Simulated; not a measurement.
**Optical spectrum of Ga2O3, level by level**

Aim: to see which settings the spectrum of Ga2O3 depends on, and what each costs.

Calculated with an electronic-structure code; DFT, PBE, plane-wave PAW, default files, scalar-relativistic, independent-particle optical response without local fields.

**1. The structure**

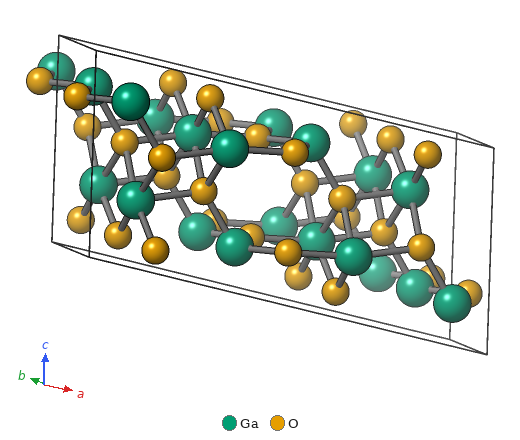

The cell as given, slightly off an axis (gallium teal, oxygen orange). 1×2×1 cells are drawn. This picture shows the conventional cell, with its axes. Some periodic images of atoms are drawn too.

**2. Spectrum**

The spectrum is a sum over vertical transitions between filled and empty bands at the fixed density, so many empty bands are needed.

File input.yaml:

```yaml
crystal:
  lattice:
    - [6.107, -1.51855, 0.0]
    - [6.107, 1.51855, 0.0]
    - [-1.3859888959, 0.0, 5.630008738]
  atoms:
    - { symbol: Ga, position: [0.34134, 0.34134, 0.68598] }
    - { symbol: Ga, position: [0.65866, 0.65866, 0.31402] }
    - { symbol: Ga, position: [0.9095, 0.9095, 0.2054] }
    - { symbol: Ga, position: [0.0905, 0.0905, 0.7946] }
    - { symbol: O, position: [0.5041, 0.5041, 0.7434] }
    - { symbol: O, position: [0.4959, 0.4959, 0.2566] }
    - { symbol: O, position: [0.8267, 0.8267, 0.4368] }
    - { symbol: O, position: [0.1733, 0.1733, 0.5632] }
    - { symbol: O, position: [0.8355, 0.8355, 0.8902] }
    - { symbol: O, position: [0.1645, 0.1645, 0.1098] }
kpoints:
  mp_grid: { grid: [8, 8, 4] }
scf:
  occupations: { method: fixed }
hamiltonian:
  xc: pbe
  pseudopotentials: { kind: paw }
output:
  optics:
    e_range: [0, 12]
    de: 0.05
    sigma: 0.1
    nscf_kmesh: { grid: [8, 8, 6] }
    bands: { spectra_wanted_up_to: 12 }
```

The run is started by

```
dft run input.yaml --threads 4 --pin off --max-ram 8192MiB --backend cpu --events-out ev --progress --plain --runs-dir out
```

Numbers of over 12 decimals in the logs are rounded to 6 here.

Log:

```text
[...]
Crystal: 10 atoms, lattice volume = 104.423 Å³
Basis set: ecut = 420 eV, 2037 PW (Γ), FFT grids on a1−a2, a2, a3
Bands: 54, of which v1, the nominal top of the filled ones, is band 44 counted from 1 (43 counted from 0)
[...]
Space group: C2/m (ITA 12), of the structure as read, at distance tolerance 4.7e-5 Å
k-points: 78 of 256
[...]
preconditioner: auto → Resta (q_TF=auto, 2.652 Å⁻¹)  ε∞=4.7  [insulator: Δε(μ)=2.437 eV  Ē_g=17.838 eV  n_scr=34 (ndim 8)  ℏωp=34.1 eV  f_vac=0.014  ε∞_Penn≈4.7]
[...]
SCF 1 converged in 11 iterations: F = -18539.972368 eV  dr2 = 5.28e-12
[...]
SCF converged after 11 iterations
Free energy (F): -18539.972368 eV
[...]
Fermi energy:    8.221538 eV
[...]
(head of the table of spectra)
# eps_inf(xx yy zz) = 4.086627 4.167835 4.162992
# eps_inf_bands = all
# eps_inf_summed_bands(xx yy zz) = 3.888958 3.967574 3.962587
# eps_inf_completed(xx yy zz) = 4.086627 4.167835 4.162992
# k_sum = mesh_cells
# eps2_relative_error = 0.0011
# eps_inf_relative_error = 0.0048
# f_sum_n_eff(xx yy zz) = 30.259198 30.346777 30.169424 of n_electrons = 88.000000
# f_sum_n_eff_momentum_only(xx yy zz) = 29.242563 29.240345 29.162401
# n_bands = 75
# n_bands_set_by = photon_energy
# valid_up_to_ev = 21.611336
# evaluated_top_ev = 43.900000
# all_electron_strengths = true
# band_completion = completed
# lanczos_steps = 7
# wanted_up_to_ev = 12.000000
# change_inside_cells = 0.0004 (estimated)
```

It took 2.9 min on 4 threads of Arm Neoverse V1, shared host; peak memory 3.9 GiB.

Read-outs, printed or worked out from the files:

```
electronic dielectric constant ε∞, mean over x, y and z (by symmetry where fewer were run)                                                          : 4.139
absorption onset, first axis (α over 10⁴ cm⁻¹, or the direct gap if that lies higher)                                                               : 2.684 eV
main peak of Im epsilon, first axis                                                                                                                 : 9.535 eV
photocurrent from vertical transitions in a film 500 nm thick on a perfect mirror (two passes), AM1.5G, no front reflection, all carriers collected : 3.917 mA/cm²
least direct gap on the mesh                                                                                                                        : 2.455 eV
bands summed                                                                                                                                        : 75
spectra valid up to                                                                                                                                 : 21.61 eV
program's estimate of the k-sum error in Im epsilon                                                                                                 : 0.11 %
electrons in the f-sum                                                                                                                              : 30.26
```

The Im ε has structure finer than the step of the table below, so its rows give means over 1 eV, whole bins alone (the curve runs from 0 to 12 eV). Peaks (eV: height): E ∥ x 9.6: 3.91; E ∥ y 8.7: 4.82, 10.4: 6.48; E ∥ z 7.3: 5.17, 9.4: 4.63.

Table of Im ε by photon energy; means over each step:

| photon energy (eV) | E ∥ x | E ∥ y | E ∥ z |
| --- | --- | --- | --- |
| 1 | 0 | 0 | 0 |
| 2 | 0.00197 | 1.6e-5 | 0.0148 |
| 3 | 0.596 | 0.123 | 0.680 |
| 4 | 1.09 | 1.01 | 0.974 |
| 5 | 1.38 | 1.48 | 1.37 |
| 6 | 1.84 | 1.96 | 1.81 |
| 7 | 2.70 | 2.29 | 3.62 |
| 8 | 2.95 | 3.10 | 3.41 |
| 9 | 3.74 | 4.68 | 3.57 |
| 10 | 3.62 | 5.49 | 3.66 |
| 11 | 3.30 | 4.11 | 2.94 |

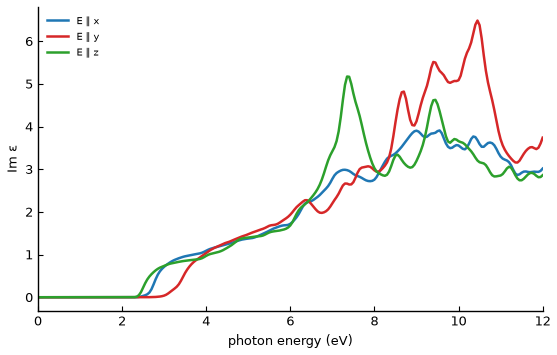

Im ε against photon energy.

**3. Functional r2SCAN**

The geometry of step 2 again, with the functional and the cutoff changed.

One rung up from the GGA: a meta-GGA.

This step: DFT, r2SCAN, plane-wave PAW, default files, scalar-relativistic, independent-particle optical response without local fields.

Edit input.yaml of step 2 so:

```diff
@@ -21,3 +21,3 @@
 hamiltonian:
-  xc: pbe
+  xc: r2scan
   pseudopotentials: { kind: paw }
```

Total energies of two functionals don't compare. The cutoff isn't typed and follows the default for these files.

Log:

```text
[...]
Crystal: 10 atoms, lattice volume = 104.423 Å³
Basis set: ecut = 500 eV, 2661 PW (Γ), FFT grids on a1−a2, a2, a3, exchange–correlation on 96×192×180 points (64 copies of the dense FFT grid, shifted against one another)
Bands: 54, of which v1, the nominal top of the filled ones, is band 44 counted from 1 (43 counted from 0)
[...]
k-points: 78 of 256
[...]
SCF 1 converged in 13 iterations: F = -18577.838629 eV  dr2 = 1.38e-12
[...]
SCF converged after 13 iterations
Free energy (F): -18577.838629 eV
[...]
Fermi energy:    7.765383 eV
[...]
(head of the table of spectra)
# eps_inf(xx yy zz) = 3.680372 3.773344 3.739094
# eps_inf_bands = all
# eps_inf_summed_bands(xx yy zz) = 3.481138 3.571097 3.536503
# eps_inf_completed(xx yy zz) = 3.680372 3.773344 3.739094
# k_sum = mesh_cells
# eps2_relative_error = 0.0013
# eps_inf_relative_error = 0.0047
# f_sum_n_eff(xx yy zz) = 30.859005 30.928081 30.714999 of n_electrons = 88.000000
# f_sum_n_eff_momentum_only(xx yy zz) = 27.512700 27.497728 27.397793
# n_bands = 74
# n_bands_set_by = photon_energy
# valid_up_to_ev = 22.043829
# evaluated_top_ev = 44.900000
# all_electron_strengths = true
# band_completion = completed
# lanczos_steps = 8
# wanted_up_to_ev = 12.000000
# change_inside_cells = 0.0004 (estimated)
```

Wall time 4.9 min (4 threads); peak memory 4.7 GiB.

Read-outs, printed or worked out from the files:

| Quantity | Value |
| --- | --- |
| electronic dielectric constant ε∞, mean over x, y and z (by symmetry where fewer were run) | 3.731 |
| absorption onset, first axis (α over 10⁴ cm⁻¹, or the direct gap if that lies higher) | 3.329 eV |
| main peak of Im epsilon, first axis | 10.34 eV |
| photocurrent from vertical transitions in a film 500 nm thick on a perfect mirror (two passes), AM1.5G, no front reflection, all carriers collected | 0.7011 mA/cm² |
| least direct gap on the mesh | 3.115 eV |
| bands summed | 74 |
| spectra valid up to | 22.04 eV |
| program's estimate of the k-sum error in Im epsilon | 0.13 % |
| electrons in the f-sum | 30.86 |

The Im ε, E ∥ x has structure finer than the step of the table below, so its rows give means over 1 eV, whole bins alone (the curve runs from 0 to 12 eV). Peaks (eV: height): base run 9.6: 3.91; functional r2SCAN 10.3: 3.62.

The runs together, line E ∥ x. Table of Im ε, E ∥ x by photon energy; means over each step:

| photon energy (eV) | base run | functional r2SCAN |
| --- | --- | --- |
| 1 | 0 | 0 |
| 2 | 0.00197 | 0 |
| 3 | 0.596 | 0.0589 |
| 4 | 1.09 | 0.738 |
| 5 | 1.38 | 1.05 |
| 6 | 1.84 | 1.33 |
| 7 | 2.70 | 1.80 |
| 8 | 2.95 | 2.54 |
| 9 | 3.74 | 2.88 |
| 10 | 3.62 | 3.55 |
| 11 | 3.30 | 3.26 |

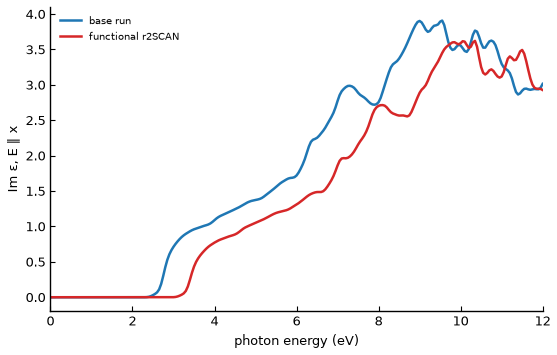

Im ε, E ∥ x against photon energy.

ε∞ goes from 4.14 to 3.73, the least direct gap goes from 2.46 to 3.12 eV, the onset goes from 2.68 to 3.33 eV and the main peak goes from 9.53 to 10.3 eV, at 1.7 times the base run's time.

**4. Functional LDA**

The cell stays as it is, so only the potential changes with the functional.

This step: DFT, LDA, plane-wave PAW, default files, scalar-relativistic, independent-particle optical response without local fields.

Edit input.yaml of step 3 so:

```diff
@@ -21,3 +21,3 @@
 hamiltonian:
-  xc: r2scan
+  xc: lda
   pseudopotentials: { kind: paw }
```

Log:

```text
[...]
Crystal: 10 atoms, lattice volume = 104.423 Å³
Basis set: ecut = 420 eV, 2037 PW (Γ), FFT grids on a1−a2, a2, a3
Bands: 54, of which v1, the nominal top of the filled ones, is band 44 counted from 1 (43 counted from 0)
[...]
k-points: 78 of 256
[...]
SCF 1 converged in 11 iterations: F = -18163.875322 eV  dr2 = 6.80e-12
[...]
SCF converged after 11 iterations
Free energy (F): -18163.875322 eV
[...]
Fermi energy:    7.833729 eV
[...]
(head of the table of spectra)
# eps_inf(xx yy zz) = 4.209141 4.287145 4.287615
# eps_inf_bands = all
# eps_inf_summed_bands(xx yy zz) = 4.011193 4.086637 4.086882
# eps_inf_completed(xx yy zz) = 4.209141 4.287145 4.287615
# k_sum = mesh_cells
# eps2_relative_error = 0.0013
# eps_inf_relative_error = 0.0048
# f_sum_n_eff(xx yy zz) = 30.386657 30.475531 30.299790 of n_electrons = 88.000000
# f_sum_n_eff_momentum_only(xx yy zz) = 29.536820 29.532709 29.463648
# n_bands = 75
# n_bands_set_by = photon_energy
# valid_up_to_ev = 21.296702
# evaluated_top_ev = 43.250000
# all_electron_strengths = true
# band_completion = completed
# lanczos_steps = 7
# wanted_up_to_ev = 12.000000
# change_inside_cells = 0.0004 (estimated)
```

It took 3 min on 4 threads; peak memory 4 GiB.

Read-outs, printed or worked out from the files:

| Item | Value |
| --- | --- |
| electronic dielectric constant ε∞, mean over x, y and z (by symmetry where fewer were run) | 4.261 |
| absorption onset, first axis (α over 10⁴ cm⁻¹, or the direct gap if that lies higher) | 2.585 eV |
| main peak of Im epsilon, first axis | 9.397 eV |
| photocurrent from vertical transitions in a film 500 nm thick on a perfect mirror (two passes), AM1.5G, no front reflection, all carriers collected | 4.908 mA/cm² |
| least direct gap on the mesh | 2.347 eV |
| bands summed | 75 |
| spectra valid up to | 21.30 eV |
| electrons in the f-sum | 30.39 |

The runs together, line E ∥ x. Im ε, E ∥ x against photon energy; read off at these points:

| photon energy (eV) | base run | functional LDA |
| --- | --- | --- |
| 2.00 | 0 | 0 |
| 2.50 | 0.0300 | 0.0734 |
| 3.00 | 0.713 | 0.821 |
| 3.50 | 0.960 | 1.01 |
| 4.00 | 1.09 | 1.16 |
| 4.50 | 1.24 | 1.30 |
| 5.00 | 1.37 | 1.42 |
| 5.50 | 1.56 | 1.65 |
| 6.00 | 1.72 | 1.94 |
| 6.50 | 2.25 | 2.45 |
| 7.00 | 2.77 | 3.08 |
| 7.50 | 2.89 | 2.88 |
| 8.00 | 2.76 | 3.16 |
| 8.50 | 3.37 | 3.65 |
| 9.00 | 3.90 | 3.95 |
| 9.40 | 3.84 | 4.08 |
| 9.50 | 3.89 | 3.92 |
| 10.00 | 3.56 | 3.70 |
| 10.50 | 3.59 | 3.70 |
| 11.00 | 3.30 | 3.23 |
| 11.50 | 2.92 | 3.09 |
| 12.00 | 3.01 | 3.31 |

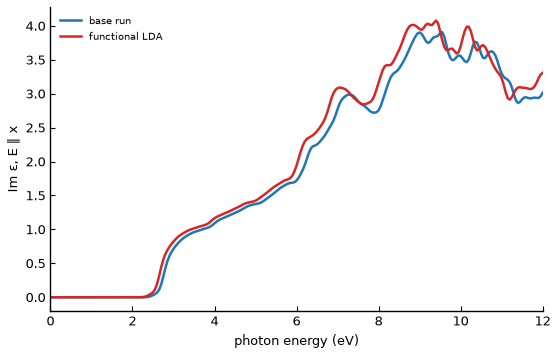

Im ε, E ∥ x against photon energy.

ε∞ goes from 4.14 to 4.26, the least direct gap goes from 2.46 to 2.35 eV, the onset goes from 2.68 to 2.59 eV and the main peak goes from 9.53 to 9.40 eV, at about the same cost.

**5. Functional PBEsol**

Against step 2, at the same geometry, the functional changes.

This step: DFT, PBEsol, plane-wave PAW, default files, scalar-relativistic, independent-particle optical response without local fields.

Edit input.yaml of step 4 so:

```diff
@@ -21,3 +21,3 @@
 hamiltonian:
-  xc: lda
+  xc: pbesol
   pseudopotentials: { kind: paw }
```

Log:

```text
[...]
Crystal: 10 atoms, lattice volume = 104.423 Å³
Basis set: ecut = 420 eV, 2037 PW (Γ), FFT grids on a1−a2, a2, a3
Bands: 54, of which v1, the nominal top of the filled ones, is band 44 counted from 1 (43 counted from 0)
[...]
k-points: 78 of 256
[...]
SCF 1 converged in 12 iterations: F = -18341.816063 eV  dr2 = 7.94e-13
[...]
SCF converged after 12 iterations
Free energy (F): -18341.816063 eV
[...]
Fermi energy:    8.084237 eV
[...]
(head of the table of spectra)
# eps_inf(xx yy zz) = 4.184441 4.259182 4.260512
# eps_inf_bands = all
# eps_inf_summed_bands(xx yy zz) = 3.986635 4.058800 4.059935
# eps_inf_completed(xx yy zz) = 4.184441 4.259182 4.260512
# k_sum = mesh_cells
# eps2_relative_error = 0.0011
# eps_inf_relative_error = 0.0048
# f_sum_n_eff(xx yy zz) = 30.391304 30.485291 30.305480 of n_electrons = 88.000000
# f_sum_n_eff_momentum_only(xx yy zz) = 29.454860 29.452372 29.378136
# n_bands = 75
# n_bands_set_by = photon_energy
# valid_up_to_ev = 21.386632
# evaluated_top_ev = 43.600000
# all_electron_strengths = true
# band_completion = completed
# lanczos_steps = 7
# wanted_up_to_ev = 12.000000
# change_inside_cells = 0.0004 (estimated)
```

Wall time 3 min (4 threads); peak memory 4 GiB; 12 min of CPU time.

Read-outs, printed or worked out from the files:

```
electronic dielectric constant ε∞, mean over x, y and z (by symmetry where fewer were run)                                                          : 4.235
absorption onset, first axis (α over 10⁴ cm⁻¹, or the direct gap if that lies higher)                                                               : 2.594 eV
main peak of Im epsilon, first axis                                                                                                                 : 9.484 eV
photocurrent from vertical transitions in a film 500 nm thick on a perfect mirror (two passes), AM1.5G, no front reflection, all carriers collected : 4.829 mA/cm²
least direct gap on the mesh                                                                                                                        : 2.355 eV
spectra valid up to                                                                                                                                 : 21.39 eV
program's estimate of the k-sum error in Im epsilon                                                                                                 : 0.11 %
```

The runs together, line E ∥ x. Table of Im ε, E ∥ x by photon energy; read off at these points:

| photon energy (eV) | base run | functional PBEsol |
| --- | --- | --- |
| 2.0 | 0 | 0 |
| 2.5 | 0.0300 | 0.0686 |
| 3.0 | 0.713 | 0.811 |
| 3.5 | 0.960 | 1.01 |
| 4.0 | 1.09 | 1.16 |
| 4.5 | 1.24 | 1.30 |
| 5.0 | 1.37 | 1.42 |
| 5.5 | 1.56 | 1.63 |
| 6.0 | 1.72 | 1.85 |
| 6.5 | 2.25 | 2.37 |
| 7.0 | 2.77 | 3.01 |
| 7.5 | 2.89 | 2.93 |
| 8.0 | 2.76 | 2.99 |
| 8.5 | 3.37 | 3.53 |
| 9.0 | 3.90 | 3.97 |
| 9.5 | 3.89 | 4.03 |
| 10.0 | 3.56 | 3.48 |
| 10.5 | 3.59 | 3.59 |
| 11.0 | 3.30 | 3.26 |
| 11.5 | 2.92 | 3.06 |
| 12.0 | 3.01 | 3.24 |

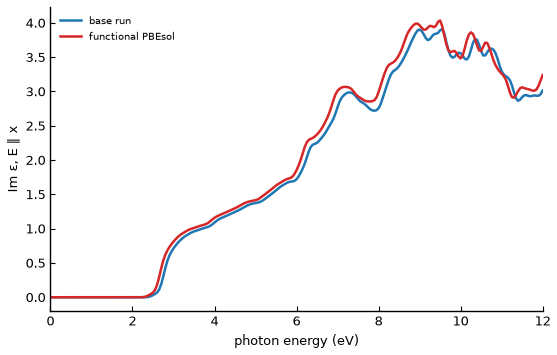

Im ε, E ∥ x, plotted against photon energy.

ε∞ goes from 4.14 to 4.23, the least direct gap goes from 2.46 to 2.35 eV, the onset goes from 2.68 to 2.59 eV and the main peak goes from 9.53 to 9.48 eV, at about the same cost.

(Part 1 of 2 ends here.)

[Logs are printed without paths, hosts, clocks, repeated set-up lines and the standing remarks that a program may print on its own settings, such as how far it seeks lower states.]

[Hosts, paths, dates, database ids (printed as entryN), source tags and the programs' standing remarks are cut or masked in the printed files.]
